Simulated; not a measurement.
# CsSnBr3 (Pm-3m): converging the G0W0 gap, part 2 of 2

Wanted: a G0W0 gap for CsSnBr3 (Pm-3m) that is converged in bands and cutoff, or an estimate of the limit.

G0W0 on PBE, plane waves, PAW. Known limits of the many-body steps: not at the basis limit; screening runs away on this mesh; no spin-orbit coupling; coarse k mesh.

So far. Step 4 (1091 empty bands, screening to 180 eV): Against the run with 4×4×4 mesh, 507 empty bands, screening to 108 eV, the gap moves by +0.13 eV. Step 5 (Changing the k mesh: 2×2×2 mesh, 507 empty bands …): Against the run with 4×4×4 mesh, 507 empty bands, screening to 108 eV, the gap moves by +0.04 eV, while the start moved by −0.06 eV.

## 6. Changing the frequency model: 4×4×4 mesh, 1091 empty bands, screening to 180 eV, plasmon pole

A plasmon pole stands in for the full frequency dependence of the screening; this run shows what that costs in accuracy. Bands and cutoff differ from the step before, so it is read against an earlier run that matches them.

input.yaml reads:

```yaml
crystal:
  lattice:
    - [5.83900561, 0.0, 0.0]
    - [0.0, 5.83900561, 0.0]
    - [0.0, 0.0, 5.83900561]
  atoms:
    - { symbol: Cs, position: [0.0, 0.0, 0.0] }
    - { symbol: Sn, position: [0.5, 0.5, 0.5] }
    - { symbol: Br, position: [0.5, 0.0, 0.5] }
    - { symbol: Br, position: [0.5, 0.5, 0.0] }
    - { symbol: Br, position: [0.0, 0.5, 0.5] }
kpoints:
  mp_grid: { grid: [4, 4, 4] }
hamiltonian:
  xc: pbe
scf:
  occupations: { method: fixed }
gw:
  n_empty_bands: 1091
  ecut_chi: 180.0
  qp_bands: [v2, c2]
  qp_kpoints: band_edges
  screening: { model: godby_needs }
```

On the command line:

```console
dft run input.yaml --threads 3 --pin off --max-ram 92160MiB --backend cuda --events-out ev --progress --plain --runs-dir out --devices 1 --max-vram 13GiB  # rebuilt from the run's record
```

Numbers of over 12 decimals in the logs are rounded to 6 here.

Output:

```text
GPUs: using 1 of 1 available (devices: 1).
[...]
GPU FFT provider: cuFFT
GPU libraries: cuBLAS 13.8.2, cuFFT 12.4.0, cuSOLVER 12.3.4
Crystal: 5 atoms, lattice volume = 199.075 Å³
Basis set: ecut = 420 eV, 3887 PW (Γ)
Bands: 27, of which v1, the nominal top of the filled ones, is band 22 counted from 1 (21 counted from 0)
Symmetry: 48 space group operations
[...]
k-points: 10 of 64
[...]
8    23      5.3092    -8.4237    -3.5032   -12.0494  0.7867     5.4318     5.4317  root
     8    24      5.3092    -8.4237    -3.5032   -12.0494  0.7867     5.4318     5.4317  root
     9    21      2.0391   -19.5940     2.6751   -15.8084  0.7585     0.9138     0.9286  root
     9    22      4.5423   -18.0605     0.2340   -17.3270  0.7750     4.0412     4.0427  root
     9    23      5.0390    -7.9729    -3.4667   -11.5509  0.7895     5.1504     5.1503  root
     9    24      5.0390    -7.9729    -3.4667   -11.5509  0.7895     5.1504     5.1503  root
[key lines of the parts left out:]
SCF converged after 6 iterations
Free energy (F): -20050.675788 eV
Fermi energy:    4.542287 eV
```

Wall time 29 s (1 × NVIDIA H100 80GB HBM3 (shared by 6 runs) with 3 threads of AMD EPYC 7R13 (Zen 3), shared host); peak memory 6.1 GiB; 62 s of CPU time.

Numbers from this step:

```yaml
bands_summed: 1113
plasmon_pole_fit_frequency: 17.46 eV
rpa_eps_infinity_on_this_mesh_eigenvalues: 23.59, 23.59, 23.59
plane_waves_in_the_screening_matrix: 1045
g0w0_gap_on_the_mesh: 1.108 eV
k_of_the_valence_top: -0.5, -0.5, -0.5
k_of_the_conduction_bottom: -0.5, -0.5, -0.5
starting_gap_on_the_mesh: 0.4967 eV
least_direct_g0w0_gap_on_the_computed_points: 1.108 eV
```

Against the run with 4×4×4 mesh, 1091 empty bands, screening to 180 eV, the gap moves by −0.03 eV.

## 7. Changing the files and raising the bands: 4×4×4 mesh, 1618 empty bands, screening to 234 eV, hard PAW files

Other atomic data (hard PAW) test the pseudisation: the cutoff goes from 420 to 680 eV and the valence electrons from 44 to 82, which opens shells that were frozen. Bands and screening cutoff change too, so the step is no clean test of the files.

input.yaml, the sections that differ from step 6:

```yaml
hamiltonian:
  xc: pbe
  pseudopotentials: { kind: paw, source: dft }
gw:
  n_empty_bands: 1618
  ecut_chi: 234.0
  qp_bands: [v2, c2]
  qp_kpoints: band_edges
  screening: { model: contour_deformation }
# crystal, kpoints, scf: as in step 6
```

Output:

```text
GPUs: using 1 of 1 available (devices: 1).
[...]
GPU FFT provider: cuFFT
GPU libraries: cuBLAS 13.8.2, cuFFT 12.4.0, cuSOLVER 12.3.4
Crystal: 5 atoms, lattice volume = 199.075 Å³
Basis set: ecut = 680 eV, 8121 PW (Γ)
Bands: 50, of which v1, the nominal top of the filled ones, is band 41 counted from 1 (40 counted from 0)
Symmetry: 48 space group operations
[...]
k-points: 10 of 64
[...]
8    42      6.6601    -8.4254    -3.5933   -12.0523  0.7248     6.6937     6.6936  root
     8    43      6.6601    -8.4254    -3.5933   -12.0523  0.7248     6.6937     6.6936  root
     9    40      3.3903   -19.5952     2.5567   -15.8093  0.6906     2.1701     2.1610  root
     9    41      5.8904   -18.0533     0.0715   -17.3259  0.7194     5.2256     5.2345  root
     9    42      6.3899    -7.9760    -3.5473   -11.5550  0.7287     6.4216     6.4215  root
     9    43      6.3899    -7.9760    -3.5473   -11.5550  0.7287     6.4216     6.4215  root
[key lines of the parts left out:]
SCF converged after 9 iterations
Free energy (F): -33838.347639 eV
Fermi energy:    5.890400 eV
```

Elapsed: 78 s, on 1 × NVIDIA H100 80GB HBM3 (shared by 6 runs) with 3 threads; peak memory 8.7 GiB; 2.1 min of CPU time.

This step gave:

```yaml
bands_summed: 1659
rpa_eps_infinity_on_this_mesh_eigenvalues: 23.31, 23.31, 23.31
plane_waves_in_the_screening_matrix: 1647
g0w0_gap_on_the_mesh: 1.187 eV
k_of_the_valence_top: -0.5, -0.5, -0.5
k_of_the_conduction_bottom: -0.5, -0.5, -0.5
starting_gap_on_the_mesh: 0.4995 eV
least_direct_g0w0_gap_on_the_computed_points: 1.187 eV
```

Against the run with 4×4×4 mesh, 1091 empty bands, screening to 180 eV, the gap moves by +0.05 eV.

## 8. Convergence and cost

Times are wall times on 1 × NVIDIA H100 80GB HBM3 (shared by 6 runs) with 3 threads of AMD EPYC 7R13 (Zen 3), shared host, good to a factor of about two.

```csv
mesh,files,frequency,bands summed,cutoff (eV),start (eV),G0W0 (eV),time,host memory (GiB)
4×4×4,default PAW,contour deformation,201,54,0.497,0.805,7.2 s,1.3
4×4×4,default PAW,contour deformation,529,108,0.497,1.007,14 s,2.0
4×4×4,default PAW,contour deformation,1113,180,0.497,1.135,34 s,4.3
2×2×2,default PAW,contour deformation,529,108,0.441,1.042,8.7 s,1.5
4×4×4,default PAW,plasmon pole,1113,180,0.497,1.108,29 s,6.1
4×4×4,hard PAW,contour deformation,1659,234,0.500,1.187,78 s,8.7
```

The parts of the quasiparticle energy at the two band edges (eV; QP = start + Σx + Σc − Vxc):

```csv
run,edge,start,Σx,Σc,Vxc,Z,QP
201 bands,valence top,4.54,-18.06,0.80,-17.33,0.73,4.61
201 bands,conduction bottom,5.04,-7.97,-3.20,-11.55,0.73,5.41
529 bands,valence top,4.54,-18.06,0.39,-17.33,0.72,4.20
529 bands,conduction bottom,5.04,-7.97,-3.41,-11.55,0.73,5.20
1113 bands,valence top,4.54,-18.06,0.15,-17.33,0.72,3.96
1113 bands,conduction bottom,5.04,-7.97,-3.52,-11.55,0.73,5.10
```

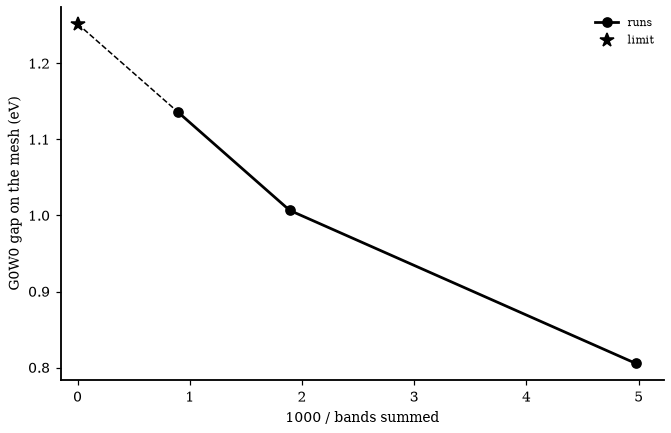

The gap against one over the number of bands; the dashed line carries the two highest rungs to the limit.

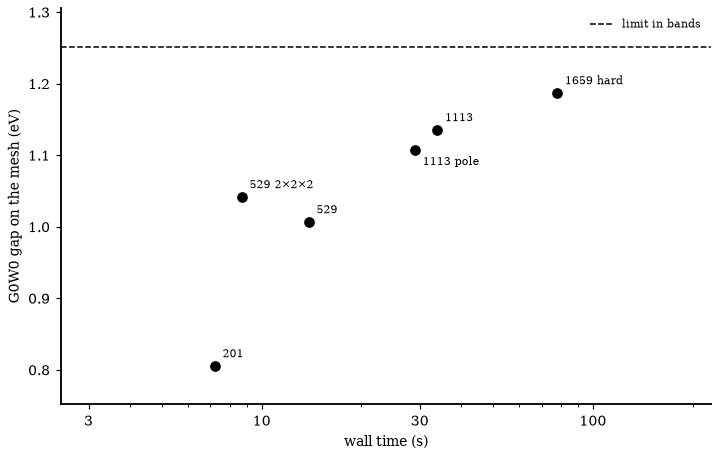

Result against wall time.

## 9. Outcome

| Property | Result |
| --- | --- |
| 201 bands, 54 eV | 0.805 eV |
| 529 bands, 108 eV | 1.007 eV |
| 1113 bands, 180 eV | 1.135 eV |
| estimated limit in bands and cutoff | 1.25 eV |
| mesh and start | 4×4×4, PBE |

What this shows: A line in one over the bands through the two highest rungs gives 1.25 eV, +0.12 eV from the top rung; the pair below gives 1.13 eV, so the estimate is still climbing. The rungs stand 0.45 eV (201 bands), 0.25 eV (529 bands) and 0.12 eV (1113 bands) from it. From 201 to 1113 bands the gap moves by +0.33 eV while the time grows 4.7-fold. Σc changes by −0.65 eV at the valence top and −0.32 eV at the conduction bottom, so the valence edge carries most of the change. On the 2×2×2 mesh in place of 4×4×4 the gap differs by +0.04 eV, of which −0.06 eV is already in the start. The plasmon-pole model gives −0.03 eV against contour deformation, 4 % of the correction. With hard PAW files and 1659 bands the gap is 1.19 eV; the line for the default PAW files gives 1.17 eV at that count, a difference of +0.01 eV that holds the line's own error too. The 4×4×4 mesh is coarse for this cell (its supercell is 23 Å along the shortest edge). The RPA ε∞ on it, from the PBE start, is 23.59; such meshes misread the long-range screening, most where the gap is narrow. This is the ideal cubic cell; many perovskites, halides above all, are cubic only on average, and local tilts or off-centring can widen the gap. The many-body steps are scalar-relativistic: spin-orbit coupling is not in them.

[Paths, hosts, dates, memory and timing lines, banners, echoed tables and standing remarks are left out of the program output.]

[Logs are printed without paths, hosts, clocks, repeated set-up lines and the standing remarks that a program may print on its own settings, such as how far it seeks lower states.]

[Runs of the session that timed out or met a known fault of the program may be left out.]

[Cells called generated may have been cut or substituted from an entry of the Crystallography Open Database or the Materials Project.]

[Hosts, paths, dates, database ids (printed as entryN), source tags and the programs' standing remarks are cut or masked in the printed files.]
